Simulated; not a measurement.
# TiS₂: simulated valence spectra at two photon energies

TiS₂ in the trigonal space group P3̄m1, a = 3.412 Å and c = 5.695 Å. Calculated with the PBEsol functional (a plane-wave cutoff of 420 eV and 12 × 12 × 6 k-points); the density of states was taken on 12 × 12 × 8 k-points. Each shell's density of states is weighted with its atomic cross section and broadened (Gaussian of 0.3 eV, Lorentzian of 0.1 eV growing by 0.08 eV per eV of depth).

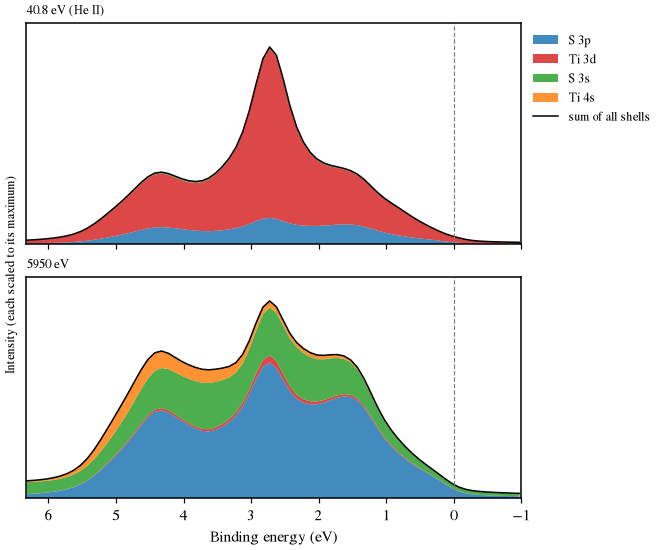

At 40.8 eV the plotted intensity is mostly Ti 3d (79 %) with S 3p (20 %). At 5950 eV the plotted intensity is mainly S 3p (62 %) with S 3s (28 %). The share of S 3p grows the most on going to the higher photon energy. Between 40.8 and 5950 eV the cross section per electron falls by a factor of 6.6 × 10⁶ for Ti 3d and of 54000 for S 3p. Another strong line lies outside the plot: S 3s at 12.0 eV (with 5950 eV photons).

Measured spectra hold satellites and a background too, and their peaks are shifted by self-energy effects. By the usual oxidation states every shell is full or empty here, so PBEsol may have closed a gap that the real material has.

Run time: 8.2 s on 4 threads of Intel Xeon at 2.70GHz, shared host (SCF, fields at the nuclei and DOS, PBEsol, TiS2, 3 atoms, k-mesh 12×12×6, cutoff 420 eV, dense mesh 12×12×8).
